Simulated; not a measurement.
# Cs₂MnCl₄: spin-wave dispersion

Cs₂MnCl₄ (space group I4/mmm, No. 139), a = 5.140 Å and c = 16.991 Å. Magnons computed with PBEsol with a Hubbard term (U − J = 4.0 eV on Mn, a chosen value on which the result depends), from exchange couplings between the atomic moments.

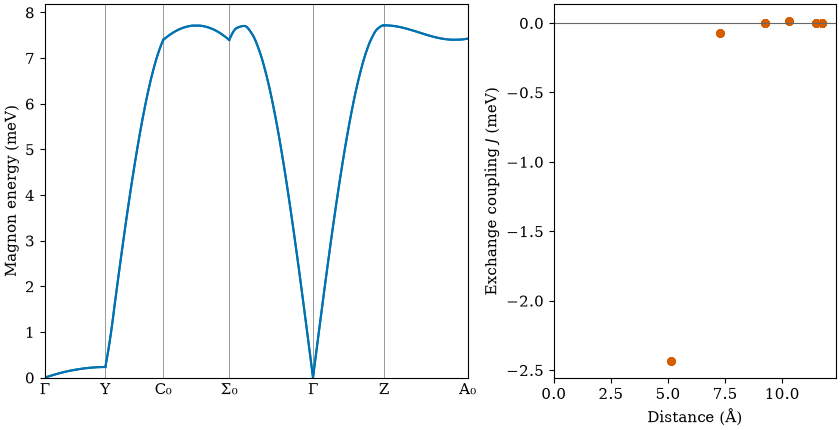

The order computed is antiferromagnetic, with moments of 4.45 μB on Mn. Of the magnetic orders that were compared for this material it has the lowest energy; the real crystal may still order differently. Two branches, one for each magnetic atom of the cell and coinciding, reach up to 7.7 meV, at Z. From Γ towards Y the energy starts out roughly in proportion to the wavevector, as it should in an antiferromagnet. The right-hand panel shows the strongest couplings. The largest, −2.4 meV between Mn atoms 5.14 Å apart, favours antiparallel moments. Energies are minus the sum of J e·e′ over all pairs, each counted twice, with unit vectors e. The energy of a magnon is set by couplings divided by the moment that turns. Here that is 5.0 μB an atom, more than the 4.5 μB inside the region counted as the atom: part of the spin density lies outside it. The path runs in the Brillouin zone of the magnetic cell, which is smaller than that of the crystal. Spin–orbit coupling, which would open a small gap at Γ, is left out.

Whether Cs₂MnCl₄ takes this structure at room conditions isn't tested here.

Cost of the run (SCF, exchange couplings and bands, from a saved state, PBEsol+U, spin-polarised, Cs2MnCl4, 14 atoms, k-mesh 6×6×3, cutoff 420 eV): 7.6 min of wall time on 4 threads of Arm Neoverse V2, shared host. The earlier runs whose files it reads are not counted.
